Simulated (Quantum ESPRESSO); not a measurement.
# Magnetic state of TmH2 from several starts

Aim: find out which collinear order of TmH2 costs least.

Main program and level: Quantum ESPRESSO 7.5; PBE with U = 3.6 eV on Tm f (atomic projectors); plane waves with SSSP 1.3 efficiency PBE potentials, no spin-orbit coupling.

## (1) Starting point

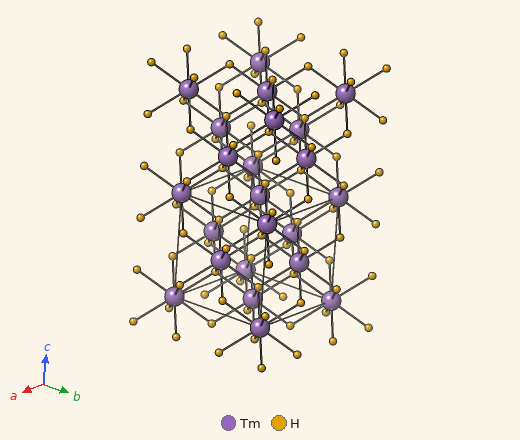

The cell as given, from a free direction (thulium purple, hydrogen orange). 1×1×2 cells are drawn. This picture shows the conventional cell, with its axes. Some periodic images of atoms are drawn too.

As a file:

```cif
data_structure
_symmetry_space_group_name_H-M 'Fm-3m'
_symmetry_Int_Tables_number 225
_cell_length_a 5.0900
_cell_length_b 5.0900
_cell_length_c 5.0900
_cell_angle_alpha 90.000
_cell_angle_beta 90.000
_cell_angle_gamma 90.000
_cell_volume 131.87
loop_
_atom_site_label
_atom_site_type_symbol
_atom_site_symmetry_multiplicity
_atom_site_Wyckoff_symbol
_atom_site_fract_x
_atom_site_fract_y
_atom_site_fract_z
_atom_site_occupancy
Tm1 Tm 4 a 0.00000 0.00000 0.00000 1
H1 H 8 c 0.25000 0.75000 0.75000 1
```

The cell comes from the Crystallography Open Database.

## (2) Start 1: ferro +

The signs are those of the starting moments on the seeded atoms, the atoms that are given a moment.

The input, pw.in:

```
&CONTROL
  calculation = 'scf'
  prefix = 'pwscf'
  outdir = './tmp'
  pseudo_dir = './pseudo'
  disk_io = 'nowf'
/
&SYSTEM
  ibrav = 0
  celldm(1) = 8
  nat = 3
  ntyp = 2
  ecutwfc = 60
  ecutrho = 480
  nbnd = 21
  occupations = 'smearing'
  smearing = 'fd'
  degauss = 0.00999582
  nspin = 2
  starting_magnetization(1) = 0.087
  starting_magnetization(2) = 0
/
&ELECTRONS
  conv_thr = 6d-09
  electron_maxstep = 150
  mixing_beta = 0.3
/
ATOMIC_SPECIES
Tm    168.9342 Tm.paw.z_23.atompaw.wentzcovitch.v1.2.upf
H       1.0080 H.pbe-rrkjus_psl.1.0.0.UPF
CELL_PARAMETERS alat
   0.0000000000000    0.6011691233966    0.6011691233966
   0.6011691233966    0.0000000000000    0.6011691233966
   0.6011691233966    0.6011691233966    0.0000000000000
ATOMIC_POSITIONS crystal
Tm      0.0000000000    0.0000000000    0.0000000000
H       0.2500000000    0.2500000000    0.2500000000
H       0.7500000000    0.7500000000    0.7500000000
K_POINTS automatic
10 10 10 0 0 0
HUBBARD {atomic}
U Tm-4f 3.6000
```

Command:

```
> OMP_NUM_THREADS=1 mpirun -n 4 pw.x -nk 4 -in pw.in > pw.out
```

The log of the run:

```text
Program PWSCF v.7.5 starts

     file Tm.paw.z_23.atompaw.wentzcovitch.v1.2.upf: wavefunction(s)  6S 0P 5D 0D 4F 0F renormalized
     Message from routine setup:
     using ibrav=0 with symmetry is DISCOURAGED, use correct ibrav instead

     K-points division:     npool     =       4
     Subspace diagonalization in iterative solution of the eigenvalue problem:

     G-vector sticks info
     --------------------
     sticks:   dense  smooth     PW     G-vecs:    dense   smooth      PW
     Sum        1531     757    241                39597    13851    2421

     Using Slab Decomposition

     bravais-lattice index     =            0
     lattice parameter (alat)  =       8.0000  a.u.
     unit-cell volume          =     222.4795 (a.u.)^3
     number of atoms/cell      =            3
     number of atomic types    =            2
     number of electrons       =        25.00
     number of Kohn-Sham states=           21
     kinetic-energy cutoff     =      60.0000  Ry
     charge density cutoff     =     480.0000  Ry
     scf convergence threshold =      6.0E-09
     mixing beta               =       0.3000
     number of iterations used =            8  plain     mixing
     Exchange-correlation= PBE
                           (   1   4   3   4   0   0   0)
     Hubbard projectors: atomic
     Hubbard parameters of DFT+U (Dudarev formulation) in eV:
     U(Tm-4f) =  3.6000

     Internal variables: lda_plus_u =T, lda_plus_u_kind = 0

     Internal variables: orbital_resolved =F, hub_pot_fix =F, apply_U = F

     celldm(1)=   8.000000  celldm(2)=   0.000000  celldm(3)=   0.000000
     celldm(4)=   0.000000  celldm(5)=   0.000000  celldm(6)=   0.000000

     crystal axes: (cart. coord. in units of alat)
               a(1) = (   0.000000   0.601169   0.601169 )
               a(2) = (   0.601169   0.000000   0.601169 )
               a(3) = (   0.601169   0.601169   0.000000 )

     reciprocal axes: (cart. coord. in units 2 pi/alat)
               b(1) = ( -0.831713  0.831713  0.831713 )
               b(2) = (  0.831713 -0.831713  0.831713 )
               b(3) = (  0.831713  0.831713 -0.831713 )

     PseudoPot. # 1 for Tm read from file:
     Tm.paw.z_23.atompaw.wentzcovitch.v1.2.upf
     Pseudo is Projector augmented-wave + core cor, Zval = 23.0
     Generated using ATOMPAW code
     Shape of augmentation charge: BESSEL
     Using radial grid of 1116 points,  8 beta functions with:
                l(1) =   0
                l(2) =   0
                l(3) =   1
                l(4) =   1
                l(5) =   2
                l(6) =   2
                l(7) =   3
                l(8) =   3
     Q(r) pseudized with 0 coefficients

     PseudoPot. # 2 for H  read from file:
     H.pbe-rrkjus_psl.1.0.0.UPF
     Pseudo is Ultrasoft, Zval =  1.0
     Generated using "atomic" code by A. Dal Corso  v.5.1
     Using radial grid of  929 points,  2 beta functions with:
                l(1) =   0
                l(2) =   0
     Q(r) pseudized with 0 coefficients

     atomic species   valence    mass     pseudopotential
     Tm               23.00   168.93420     Tm( 1.00)
     H                 1.00     1.00800     H ( 1.00)

     Starting magnetic structure
     atomic species   magnetization
     Tm              0.087
     H               0.000

     48 Sym. Ops., with inversion, found

   Cartesian axes

     site n.     atom                  positions (alat units)
         1        Tm     tau(   1) = (   0.0000000   0.0000000   0.0000000  )
         2        H      tau(   2) = (   0.3005846   0.3005846   0.3005846  )
         3        H      tau(   3) = (   0.9017537   0.9017537   0.9017537  )

     number of k points=    47  Fermi-Dirac smearing, width (Ry)=  0.0100
                       cart. coord. in units 2pi/alat
        k(    1) = (   0.0000000   0.0000000   0.0000000), wk =   0.0010000
        k(    2) = (   0.0831713   0.0831713  -0.0831713), wk =   0.0080000
        k(    3) = (   0.1663425   0.1663425  -0.1663425), wk =   0.0080000
        k(    4) = (   0.2495138   0.2495138  -0.2495138), wk =   0.0080000
        k(    5) = (   0.3326851   0.3326851  -0.3326851), wk =   0.0080000
        [... 42 further k-points ...]

     Dense  grid:    39597 G-vectors     FFT dimensions: (  48,  48,  48)

     Smooth grid:    13851 G-vectors     FFT dimensions: (  36,  36,  36)

     Generating pointlists ...
     new r_m :   0.2148 (alat units)  1.7181 (a.u.) for type    1
     new r_m :   0.2148 (alat units)  1.7181 (a.u.) for type    2

     Initial potential from superposition of free atoms

     starting charge      24.9956, renormalised to      25.0000

     STARTING HUBBARD OCCUPATIONS:

     =================== HUBBARD OCCUPATIONS ===================
     ------------------------ ATOM    1 ------------------------
     Tr[ns(  1)] (up, down, total) =   7.00000  5.00000 12.00000
     Atomic magnetic moment for atom   1 =   2.00000
     [... lines left out ...]
     Number of occupied Hubbard levels =   12.0000

     Atomic wfc used for Hubbard projectors are NOT orthogonalized

     Starting wfcs are   34 randomized atomic wfcs
     Checking if some PAW data can be deallocated...

     Self-consistent Calculation

     iteration #  1     ecut=    60.00 Ry     beta= 0.30
     Davidson diagonalization with overlap
     ethr =  1.00E-02,  avg # of iterations =  6.1

     =================== HUBBARD OCCUPATIONS ===================
     ------------------------ ATOM    1 ------------------------
     Tr[ns(  1)] (up, down, total) =   6.99248  6.11144 13.10393
     Atomic magnetic moment for atom   1 =   0.88104
     [... lines left out ...]
     Number of occupied Hubbard levels =   13.1039

     total energy              =    -948.50888377 Ry
     estimated scf accuracy    <       0.44057042 Ry

     total magnetization       =     0.94 Bohr mag/cell
     absolute magnetization    =     0.94 Bohr mag/cell

     iteration #  2     ecut=    60.00 Ry     beta= 0.30
     Davidson diagonalization with overlap
     ethr =  1.76E-03,  avg # of iterations =  2.0

     total energy              =    -948.50301015 Ry
     estimated scf accuracy    <       1.20824528 Ry

     total magnetization       =     2.39 Bohr mag/cell
     absolute magnetization    =     2.41 Bohr mag/cell

     iteration #  3     ecut=    60.00 Ry     beta= 0.30
     Davidson diagonalization with overlap
     ethr =  1.76E-03,  avg # of iterations =  1.5

     total energy              =    -948.72014913 Ry
     estimated scf accuracy    <       0.15082753 Ry

     total magnetization       =     1.08 Bohr mag/cell
     absolute magnetization    =     1.09 Bohr mag/cell

     [... further iterations left out ...]

     iteration # 13     ecut=    60.00 Ry     beta= 0.30
     Davidson diagonalization with overlap
     ethr =  6.54E-09,  avg # of iterations =  2.2

     total energy              =    -948.76850962 Ry
     estimated scf accuracy    <       0.00000003 Ry

     total magnetization       =     1.24 Bohr mag/cell
     absolute magnetization    =     1.40 Bohr mag/cell

     iteration # 14     ecut=    60.00 Ry     beta= 0.30
     Davidson diagonalization with overlap
     ethr =  1.17E-10,  avg # of iterations =  3.1

     total energy              =    -948.76850963 Ry
     estimated scf accuracy    <       0.00000001 Ry

     total magnetization       =     1.24 Bohr mag/cell
     absolute magnetization    =     1.40 Bohr mag/cell

     iteration # 15     ecut=    60.00 Ry     beta= 0.30
     Davidson diagonalization with overlap
     ethr =  4.85E-11,  avg # of iterations =  2.0

     total energy              =    -948.76850964 Ry
     estimated scf accuracy    <       0.00000002 Ry

     total magnetization       =     1.24 Bohr mag/cell
     absolute magnetization    =     1.40 Bohr mag/cell

     iteration # 16     ecut=    60.00 Ry     beta= 0.30
     Davidson diagonalization with overlap
     ethr =  4.85E-11,  avg # of iterations =  1.3

     Magnetic moment per site  (integrated on atomic sphere of radius R)
     atom   1 (R=0.215)  charge= 19.1591  magn=  1.3008
     atom   2 (R=0.215)  charge=  1.3525  magn= -0.0028
     atom   3 (R=0.215)  charge=  1.3525  magn= -0.0028

     End of self-consistent calculation

     =================== HUBBARD OCCUPATIONS ===================
     ------------------------ ATOM    1 ------------------------
     Tr[ns(  1)] (up, down, total) =   6.96483  5.66646 12.63129
     Atomic magnetic moment for atom   1 =   1.29837
     [... lines left out ...]
     Number of occupied Hubbard levels =   12.6313

     [... lines left out ...]
     the Fermi energy is    12.4758 ev

!    total energy              =    -948.76850965 Ry
     estimated scf accuracy    <          2.7E-10 Ry
     smearing contrib. (-TS)   =      -0.00939594 Ry
     internal energy E=F+TS    =    -948.75911371 Ry

     The total energy is F=E-TS. E is the sum of the following terms:
     one-electron contribution =    -309.41581646 Ry
     hartree contribution      =     146.51060832 Ry
     xc contribution           =     -37.22298963 Ry
     ewald contribution        =    -261.00385468 Ry
     Hubbard energy            =       0.04799809 Ry
     one-center paw contrib.   =    -487.67505935 Ry

     total magnetization       =     1.24 Bohr mag/cell
     absolute magnetization    =     1.40 Bohr mag/cell

     convergence has been achieved in  16 iterations

=------------------------------------------------------------------------------=
   JOB DONE.
=------------------------------------------------------------------------------=
```

Wall time 26 s (4 MPI ranks of Intel Xeon 6975P-C (Granite Rapids), shared host); peak memory 0.76 GiB.

Spin moment in the atom's sphere by atom:

```
atom  spin moment in the atom's sphere (μB)
 Tm1                                   1.30
  H2                                   0.00
  H3                                   0.00
```

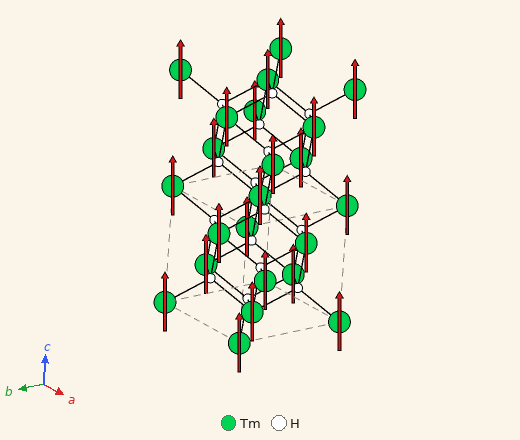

Spin moment in the atom's sphere as arrows, the longest 1.30 μB. Up and down stand for the sign. Arrows give size and sign along the axis of quantisation, drawn up and down the page. 1×1×2 conventional cells are drawn. Some periodic images of atoms are drawn too.

Numbers from this step:

| Quantity | Value |
| --- | --- |
| smearing term TS | 0.1278 eV |
| magnetization | 1.238 μB |
| absolute magnetization | 1.402 μB |
| final state | ferromagnetic |

(Continued in part 2 of 2.)

[Logs and program files are shortened in this print: banners, set-up blocks, solver, clock and traceback lines can be left out without a mark of their own.]

[Logs are printed without paths, hosts, clocks, repeated set-up lines and the standing remarks that a program may print on its own settings, such as how far it seeks lower states.]

[Hosts, paths, dates, database ids (printed as entryN), source tags and the programs' standing remarks are cut or masked in the printed files.]

[Where a cell is said to come from a database of computed structures, the database is the Materials Project.]
